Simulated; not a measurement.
# Al3GaN4: convergence and cost

The task, for Al3GaN4: see how the mixing step moves the results.

Program: an electronic-structure code. Level of theory: DFT PBE, scalar-relativistic, plane waves, PAW. These are calculated values, not measurements.

2 further runs of the same task are left out: 1 that didn't finish, 1 set aside as unsound or not needed.

**1. The starting structure**

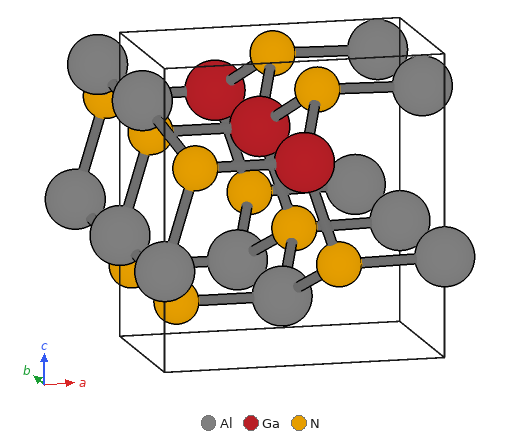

The starting structure, seen slightly off an axis (aluminium grey, gallium red, nitrogen amber). 1×2×1 cells are drawn. Atoms on the faces are drawn again on the opposite ones.

Coordinates:

```cif
data_structure
_symmetry_space_group_name_H-M 'P 1'
_symmetry_Int_Tables_number 1
_cell_length_a 5.0377
_cell_length_b 3.1254
_cell_length_c 5.4112
_cell_angle_alpha 90.000
_cell_angle_beta 90.036
_cell_angle_gamma 90.000
_cell_volume 85.20
loop_
_atom_site_label
_atom_site_type_symbol
_atom_site_fract_x
_atom_site_fract_y
_atom_site_fract_z
_atom_site_occupancy
Al1 Al 0.50010 0.50000 0.16728 1
Al2 Al 0.00076 0.50000 0.83496 1
Al3 Al 0.00089 0.00000 0.33158 1
Ga1 Ga 0.49971 0.00000 0.66616 1
N1 N 0.11014 0.00000 0.66630 1
N2 N 0.12259 0.50000 0.16717 1
N3 N 0.62590 0.50000 0.84128 1
N4 N 0.62351 0.00000 0.32526 1
```

Source of the structure: the Materials Project (structure only). It is taken as it stands there.

**2. The base run, which the others are set against**

File input.yaml:

```yaml
crystal:
  lattice:
    - [5.0376935905, 0.0, 0.0]
    - [0.0, 3.12543778, 0.0]
    - [-0.0033559659, 0.0, 5.4111720837]
  atoms:
    - { symbol: Al, position: [0.50009873, 0.5, 0.16728039] }
    - { symbol: Al, position: [0.00076357, 0.5, 0.83496431] }
    - { symbol: Al, position: [0.00088655, 0.0, 0.3315828] }
    - { symbol: Ga, position: [0.49971489, 0.0, 0.66616374] }
    - { symbol: "N", position: [0.11013543, 0.0, 0.66629554] }
    - { symbol: "N", position: [0.12258652, 0.5, 0.16717386] }
    - { symbol: "N", position: [0.62590355, 0.5, 0.84127752] }
    - { symbol: "N", position: [0.62350976, 0.0, 0.32526284] }
basis:
  ecutwfc: 420
kpoints:
  mp_grid: { grid: [6, 8, 4] }
hamiltonian:
  xc: pbe
scf:
  occupations: { method: gaussian, width: 0.02 }
output:
  forces: true
  stress: true
  eigenvalues: true
  populations: true
```

It was run beforehand and gave: -867.5758 eV/atom at zero smearing, pressure 5.01 GPa, largest force 0.029 eV/Å, gap on the mesh 3.58 eV, in 7 SCF cycles and 14 s.

**3. Mixing step set to 0.02**

input.yaml: that of step 2 with these lines changed.

```diff
@@ -22,2 +22,6 @@
   occupations: { method: gaussian, width: 0.02 }
+  mixing: { beta: 0.02 }
+  max_iter: 120
+  lower_state_search: "off"
+  initial_density: { chi_scale: 0, normalization: atom }
 output:
@@ -26,2 +30 @@
   eigenvalues: true
-  populations: true
```

On the command line:

```sh
$ dft run input.yaml --threads 2 --pin off --max-ram 5120MiB --backend cpu --events-out ev --progress --plain --runs-dir out
```

Output:

```text
Warning: RAYON_NUM_THREADS=2 ignored (pool sized by the plan → 2); use --threads N
Engine: dft, x86_64-unknown-linux-gnu
Pseudopotentials: kind: paw
Pseudopotential: Al, paw, valence charge 3, recommended cutoff 420 eV (normal), Al.paw
Pseudopotential: Ga, paw, valence charge 13, recommended cutoff 420 eV (normal), Ga.paw
Pseudopotential: N, paw, valence charge 5, recommended cutoff 420 eV (normal), N.paw
Functional definition: PBE
  parameter kappa = 0.804
  parameter beta = 0.06672455060314922
  exchange = pbe_x(kappa = kappa, mu = beta*pi^2/3)
  correlation = pbe_c(beta = beta)
Crystal: 8 atoms, lattice volume = 85.199 Å³
Basis set: ecut = 420 eV, 1681 PW (Γ), exchange–correlation on 72×48×80 points (8 copies of the dense FFT grid, shifted against one another)
Bands: 29, of which v1, the nominal top of the filled ones, is band 21 counted from 1 (20 counted from 0)
Symmetry: 2 space group operations
Space group: Pm (ITA 6), of the structure as read, at distance tolerance 4.4e-5 Å
k-points: 70 of 192 (time reversal used)
Non-local potential: Al, projectors of the file, l = 0: 2, l = 1: 2, l = 2: 1
Non-local potential: Ga, projectors of the file, l = 0: 2, l = 1: 2, l = 2: 3, l = 3: 1
Non-local potential: N, projectors of the file, l = 0: 2, l = 1: 2, l = 2: 1
PAW form: soft (Blöchl's): semilocal exchange-correlation on the pseudo side does not see the compensation charge
PAW one-centre angular grid: Al, 110 points (default); XC on 64 Gauss nodes
PAW one-centre angular grid: Ga, 590 points (default); XC on 64 Gauss nodes
PAW one-centre angular grid: N, 110 points (default); XC on 64 Gauss nodes
Initial density: superposition of atomic densities (neutral atoms: chi_scale 0, normalization atom)
Initial wavefunctions: pseudopotential atomic-orbital guess
Functional: x = pbe(κ = 0.804, μ = 0.2195149727645171), c = pbe(β = 0.06672455060314922)
SCF iter   1: F=—  HF=-6949.813169 eV  |F-HF|=—  |Δ(HF+E_count)|=         —  Δρ=1.74e-1  dr2=3.09e1  ethr=3.10e-3  ⟨swp⟩=6.4  Hψ=9508  notcnv=0
preconditioner: auto → Resta (q_TF=auto, 2.425 Å⁻¹)  ε∞=4.0  [insulator: Δε(μ)=4.883 eV  Ē_g=15.177 eV  σ=0.020 eV  W_gap=1.00  n_scr=20 (ndim 8)  ℏωp=26.1 eV  f_vac=0.000  D(μ)=0.00/eV (n_scr^D=0)  ε∞_Penn≈4.0]
SCF iter   2: F=—  HF=-6949.163994 eV  |F-HF|=—  |Δ(HF+E_count)|=   6.49e-1  Δρ=1.68e-1  dr2=2.88e1  ethr=3.10e-3  ⟨swp⟩=1.0  Hψ=2590  notcnv=0
SCF iter   3: F=—  HF=-6940.686449 eV  |F-HF|=—  |Δ(HF+E_count)|=    8.48e0  Δρ=3.93e-2  dr2=6.41e-1  ethr=3.10e-3  ⟨swp⟩=3.9  Hψ=4986  notcnv=0  defer=3
automatic band count: iteration 3 solves 28 bands in place of 29: the levels show a gap, and the empty bands left out lie too high to hold charge; the band table lists the bands solved (type scf.n_extra_bands for more)
SCF iter   4: F=—  HF=-6940.609623 eV  |F-HF|=—  |Δ(HF+E_count)|=   7.68e-2  Δρ=1.93e-2  dr2=2.02e-1  ethr=1.53e-3  ⟨swp⟩=2.1  Hψ=2819  notcnv=0  defer=168
SCF iter   5: F=—  HF=-6940.610197 eV  |F-HF|=—  |Δ(HF+E_count)|=   5.74e-4  Δρ=3.27e-3  dr2=7.17e-3  ethr=4.81e-4  ⟨swp⟩=2.6  Hψ=3903  notcnv=0  defer=168
SCF iter   6: F=—  HF=-6940.605721 eV  |F-HF|=—  |Δ(HF+E_count)|=   4.48e-3  Δρ=1.34e-3  dr2=1.05e-3  ethr=1.71e-5  ⟨swp⟩=2.0  Hψ=3575  notcnv=0  defer=98
automatic band count: iteration 6 solves 27 bands in place of 28: the levels show a gap, and the empty bands left out lie too high to hold charge; the band table lists the bands solved (type scf.n_extra_bands for more)
SCF iter   7: F=—  HF=-6940.606704 eV  |F-HF|=—  |Δ(HF+E_count)|=   9.84e-4  Δρ=3.26e-4  dr2=8.13e-5  ethr=2.50e-6  ⟨swp⟩=2.0  Hψ=3583  notcnv=0  defer=98
SCF iter   8: F=—  HF=-6940.606404 eV  |F-HF|=—  |Δ(HF+E_count)|=   3.00e-4  Δρ=1.75e-4  dr2=2.57e-5  ethr=1.94e-7  ⟨swp⟩=2.0  Hψ=3276  notcnv=0  defer=98
SCF iter   9: F=—  HF=-6940.606401 eV  |F-HF|=—  |Δ(HF+E_count)|=   2.95e-6  Δρ=4.32e-5  dr2=1.41e-6  ethr=6.12e-8  ⟨swp⟩=2.0  Hψ=3026  notcnv=0  defer=98
SCF iter  10: F=-6940.606401 eV  HF=-6940.606401 eV  |F-HF|=8.02e-9  |Δ(HF+E_count)|=   1.09e-7  Δρ=8.68e-6  dr2=5.54e-8  ethr=2.38e-10  ⟨swp⟩=8.8  Hψ=9540  notcnv=0
SCF 1 converged in 10 iterations: F = -6940.606401 eV  dr2 = 5.54e-8
SCF converged after 10 iterations
Free energy (F): -6940.606401 eV
Harris-Foulkes:  -6940.606401 eV  (|F-HF|=8.02e-9)
Internal energy: -6940.606401 eV  (E = F + TS)
E sigma→0 (E₀):  -6940.606401 eV
Fermi energy:    9.609143 eV
--- Per-component energies (eV) ---
  E_band       = 28.909539
  E_kinetic    = 726.291784
  E_local      = -3161.618416  (includes V_loc(G=0)·N_el)
  E_nonlocal   = 640.933030
  E_hartree    = 1394.583459
  E_xc         = -434.600044
  E_vxc        = -458.427599  (∫ρ·V_xc dr)
  E_paw        = -3906.041900  (= ΣΔE_a)
  E_vpaw       = -507.437741  (= ΣTr[D̂ρ^β])
  E_aug_tail   = 0.000310  (compensation charges beyond the density's cutoff)
  E_ewald      = -2200.154624
  E_smearing   = -0.000000  (= −TS)
  E_closure    = 0.000000  (closes the sum)
  Σ components = -6940.606401   (vs F -6940.606401, Δ=0.00e0)
--- Forces (eV/Å), atoms counted from 1 ---
  atom   1  Al    -0.00195427     0.00000000     0.01094124
  atom   2  Al     0.02327401     0.00000000     0.01800544
  atom   3  Al     0.01857969     0.00000000    -0.01856980
  atom   4  Ga    -0.02184037     0.00000000    -0.00507127
  atom   5  N     -0.00889458     0.00000000    -0.00541379
  atom   6  N      0.00568533     0.00000000     0.00445609
  atom   7  N     -0.01352032    -0.00000000    -0.00631485
  atom   8  N     -0.00128861    -0.00000000     0.00195684
  max |Σ_I F_I| component: 4.09e-5 eV/Å
--- Stress (GPa, compression-positive) ---
        5.016576       0.000000      -0.015036
        0.000000       5.015006       0.000000
       -0.015062       0.000000       5.000065
  P = ⅓ Tr σ = 5.0105 GPa (50.105 kbar)
--- Band table (eV; the first three rows and the last of 70) ---
  k-point 0: bands = ["-7.5405", "-6.1933", "-6.1474", "-5.2223", "-5.0699", "-4.9832", "-4.9025", "-4.2581", "-3.9348", "1.5385", "2.1913", "3.4621", "4.3019", "5.6166", "5.9507", "6.9030", "6.9440", "7.0927", "7.7329", "7.8176", "7.8211", "11.3972", "13.4006", "13.8317", "13.9099", "15.5287", "17.8019"]
  k-point 1: bands = ["-7.3592", "-6.3822", "-6.0786", "-5.4066", "-5.0702", "-4.9851", "-4.9026", "-4.3227", "-3.8976", "1.7922", "2.7249", "3.5315", "4.0376", "5.7723", "6.0535", "6.5757", "6.6855", "6.8607", "7.1560", "7.7182", "7.7479", "12.2639", "13.7400", "14.1911", "14.5749", "15.5140", "17.3211"]
  k-point 2: bands = ["-6.9634", "-6.7843", "-6.0420", "-5.5501", "-5.0704", "-4.9894", "-4.9027", "-4.3100", "-3.9426", "2.3517", "2.6384", "4.0829", "4.4069", "5.1249", "5.5512", "6.1215", "6.2669", "7.2589", "7.2729", "7.4210", "7.6300", "13.3916", "13.6961", "14.8848", "15.3046", "15.7277", "16.0694"]
  k-point 69: bands = ["-6.3432", "-5.8796", "-5.6894", "-5.1217", "-4.9972", "-4.9356", "-4.4475", "-4.2869", "-3.7479", "1.4337", "2.1430", "2.1945", "2.3416", "6.2059", "6.2089", "6.2227", "6.2578", "6.3127", "6.3986", "6.4285", "6.6620", "12.6169", "13.0360", "13.0746", "13.1244", "15.6727", "16.8624"]
```

Wall time 10 s (2 threads of Intel Xeon at 2.70GHz, shared host); peak memory 0.42 GiB.

Result: -867.5758 eV/atom at zero smearing, pressure 5.01 GPa, largest force 0.029 eV/Å and a gap of 3.58 eV on the mesh.

**4. Mixing step: 0.05**

input.yaml: that of step 3 with these lines changed.

```diff
@@ -22,3 +22,3 @@
   occupations: { method: gaussian, width: 0.02 }
-  mixing: { beta: 0.02 }
+  mixing: { beta: 0.05 }
   max_iter: 120
```

On the command line:

```sh
$ dft run input.yaml --threads 2 --pin off --max-ram 5120MiB --backend cpu --events-out ev --progress --plain --runs-dir out
```

Output:

```text
Warning: RAYON_NUM_THREADS=2 ignored (pool sized by the plan → 2); use --threads N
[... 10 set-up lines as earlier in the session ...]
Crystal: 8 atoms, lattice volume = 85.199 Å³
Basis set: ecut = 420 eV, 1681 PW (Γ), exchange–correlation on 72×48×80 points (8 copies of the dense FFT grid, shifted against one another)
Bands: 29, of which v1, the nominal top of the filled ones, is band 21 counted from 1 (20 counted from 0)
[... 2 set-up lines as earlier in the session ...]
k-points: 70 of 192 (time reversal used)
[... 10 set-up lines as earlier in the session ...]
SCF iter   1: F=—  HF=-6949.813169 eV  |F-HF|=—  |Δ(HF+E_count)|=         —  Δρ=1.74e-1  dr2=3.09e1  ethr=3.10e-3  ⟨swp⟩=6.4  Hψ=9508  notcnv=0
preconditioner: auto → Resta (q_TF=auto, 2.425 Å⁻¹)  ε∞=4.0  [insulator: Δε(μ)=4.883 eV  Ē_g=15.177 eV  σ=0.020 eV  W_gap=1.00  n_scr=20 (ndim 8)  ℏωp=26.1 eV  f_vac=0.000  D(μ)=0.00/eV (n_scr^D=0)  ε∞_Penn≈4.0]
SCF iter   2: F=—  HF=-6948.234291 eV  |F-HF|=—  |Δ(HF+E_count)|=    1.58e0  Δρ=1.58e-1  dr2=2.58e1  ethr=3.10e-3  ⟨swp⟩=1.8  Hψ=2783  notcnv=0  defer=174
SCF iter   3: F=—  HF=-6940.682282 eV  |F-HF|=—  |Δ(HF+E_count)|=    7.55e0  Δρ=3.89e-2  dr2=6.25e-1  ethr=3.10e-3  ⟨swp⟩=4.1  Hψ=4962  notcnv=0  defer=118
automatic band count: iteration 3 solves 28 bands in place of 29: the levels show a gap, and the empty bands left out lie too high to hold charge; the band table lists the bands solved (type scf.n_extra_bands for more)
SCF iter   4: F=—  HF=-6940.607551 eV  |F-HF|=—  |Δ(HF+E_count)|=   7.47e-2  Δρ=1.74e-2  dr2=1.76e-1  ethr=1.49e-3  ⟨swp⟩=2.1  Hψ=2843  notcnv=0  defer=166
SCF iter   5: F=—  HF=-6940.608342 eV  |F-HF|=—  |Δ(HF+E_count)|=   7.91e-4  Δρ=2.74e-3  dr2=5.14e-3  ethr=4.20e-4  ⟨swp⟩=3.0  Hψ=3912  notcnv=0  defer=167
SCF iter   6: F=—  HF=-6940.605996 eV  |F-HF|=—  |Δ(HF+E_count)|=   2.35e-3  Δρ=1.23e-3  dr2=8.34e-4  ethr=1.22e-5  ⟨swp⟩=2.0  Hψ=3577  notcnv=0  defer=97
automatic band count: iteration 6 solves 27 bands in place of 28: the levels show a gap, and the empty bands left out lie too high to hold charge; the band table lists the bands solved (type scf.n_extra_bands for more)
SCF iter   7: F=—  HF=-6940.606680 eV  |F-HF|=—  |Δ(HF+E_count)|=   6.84e-4  Δρ=3.41e-4  dr2=8.39e-5  ethr=1.99e-6  ⟨swp⟩=2.0  Hψ=3570  notcnv=0  defer=97
SCF iter   8: F=—  HF=-6940.606403 eV  |F-HF|=—  |Δ(HF+E_count)|=   2.77e-4  Δρ=1.75e-4  dr2=2.57e-5  ethr=2.00e-7  ⟨swp⟩=2.0  Hψ=3283  notcnv=0  defer=97
SCF iter   9: F=—  HF=-6940.606401 eV  |F-HF|=—  |Δ(HF+E_count)|=   1.75e-6  Δρ=3.41e-5  dr2=8.62e-7  ethr=6.13e-8  ⟨swp⟩=2.0  Hψ=2915  notcnv=0  defer=97
SCF iter  10: F=-6940.606401 eV  HF=-6940.606401 eV  |F-HF|=8.50e-9  |Δ(HF+E_count)|=   1.93e-7  Δρ=7.64e-6  dr2=4.33e-8  ethr=2.38e-10  ⟨swp⟩=10.2  Hψ=9313  notcnv=0
SCF 1 converged in 10 iterations: F = -6940.606401 eV  dr2 = 4.33e-8
SCF converged after 10 iterations
Free energy (F): -6940.606401 eV
Harris-Foulkes:  -6940.606401 eV  (|F-HF|=8.50e-9)
Internal energy: -6940.606401 eV  (E = F + TS)
E sigma→0 (E₀):  -6940.606401 eV
Fermi energy:    9.609144 eV
--- Per-component energies (eV) ---
  E_band       = 28.909519
  E_kinetic    = 726.291316
  E_local      = -3161.617663  (includes V_loc(G=0)·N_el)
  E_nonlocal   = 640.932919
  E_hartree    = 1394.583204
  E_xc         = -434.599957
  E_vxc        = -458.427489  (∫ρ·V_xc dr)
  E_paw        = -3906.041907  (= ΣΔE_a)
  E_vpaw       = -507.437965  (= ΣTr[D̂ρ^β])
  E_aug_tail   = 0.000310  (compensation charges beyond the density's cutoff)
  E_ewald      = -2200.154624
  E_smearing   = -0.000000  (= −TS)
  E_closure    = 0.000000  (closes the sum)
  Σ components = -6940.606401   (vs F -6940.606401, Δ=0.00e0)
--- Forces (eV/Å), atoms counted from 1 ---
  atom   1  Al    -0.00194147     0.00000000     0.01092510
  atom   2  Al     0.02325012     0.00000000     0.01799803
  atom   3  Al     0.01857559     0.00000000    -0.01856149
  atom   4  Ga    -0.02184359     0.00000000    -0.00507035
  atom   5  N     -0.00889964     0.00000000    -0.00541394
  atom   6  N      0.00568419     0.00000000     0.00445694
  atom   7  N     -0.01351543    -0.00000000    -0.00631390
  atom   8  N     -0.00128321    -0.00000000     0.00195672
  max |Σ_I F_I| component: 2.66e-5 eV/Å
--- Stress (GPa, compression-positive) ---
        5.016634       0.000000      -0.015024
        0.000000       5.015085       0.000000
       -0.015050       0.000000       5.000111
  P = ⅓ Tr σ = 5.0106 GPa (50.106 kbar)
--- Band table (eV; the first three rows and the last of 70) ---
  k-point 0: bands = ["-7.5405", "-6.1933", "-6.1474", "-5.2223", "-5.0699", "-4.9833", "-4.9026", "-4.2582", "-3.9348", "1.5385", "2.1913", "3.4621", "4.3020", "5.6166", "5.9507", "6.9030", "6.9441", "7.0927", "7.7329", "7.8176", "7.8211", "11.3972", "13.4006", "13.8317", "13.9099", "15.5287", "17.8019"]
  k-point 1: bands = ["-7.3592", "-6.3822", "-6.0786", "-5.4066", "-5.0702", "-4.9852", "-4.9026", "-4.3227", "-3.8976", "1.7922", "2.7249", "3.5315", "4.0376", "5.7723", "6.0535", "6.5757", "6.6855", "6.8607", "7.1560", "7.7182", "7.7479", "12.2639", "13.7400", "14.1911", "14.5749", "15.5140", "17.3211"]
  k-point 2: bands = ["-6.9634", "-6.7843", "-6.0420", "-5.5501", "-5.0705", "-4.9894", "-4.9027", "-4.3100", "-3.9426", "2.3517", "2.6385", "4.0829", "4.4069", "5.1249", "5.5512", "6.1215", "6.2669", "7.2590", "7.2729", "7.4210", "7.6300", "13.3916", "13.6962", "14.8848", "15.3046", "15.7277", "16.0694"]
  k-point 69: bands = ["-6.3433", "-5.8796", "-5.6894", "-5.1216", "-4.9972", "-4.9357", "-4.4475", "-4.2870", "-3.7480", "1.4337", "2.1430", "2.1945", "2.3416", "6.2059", "6.2089", "6.2227", "6.2578", "6.3127", "6.3986", "6.4285", "6.6620", "12.6169", "13.0360", "13.0746", "13.1244", "15.6727", "16.8624"]
```

It took 9.9 s on 2 threads of Intel Xeon at 2.70GHz, shared host; peak memory 0.42 GiB.

This run gives -867.5758 eV/atom at zero smearing, pressure 5.01 GPa, largest force 0.029 eV/Å and a gap of 3.58 eV on the mesh.

(Continued in part 2 of 2.)
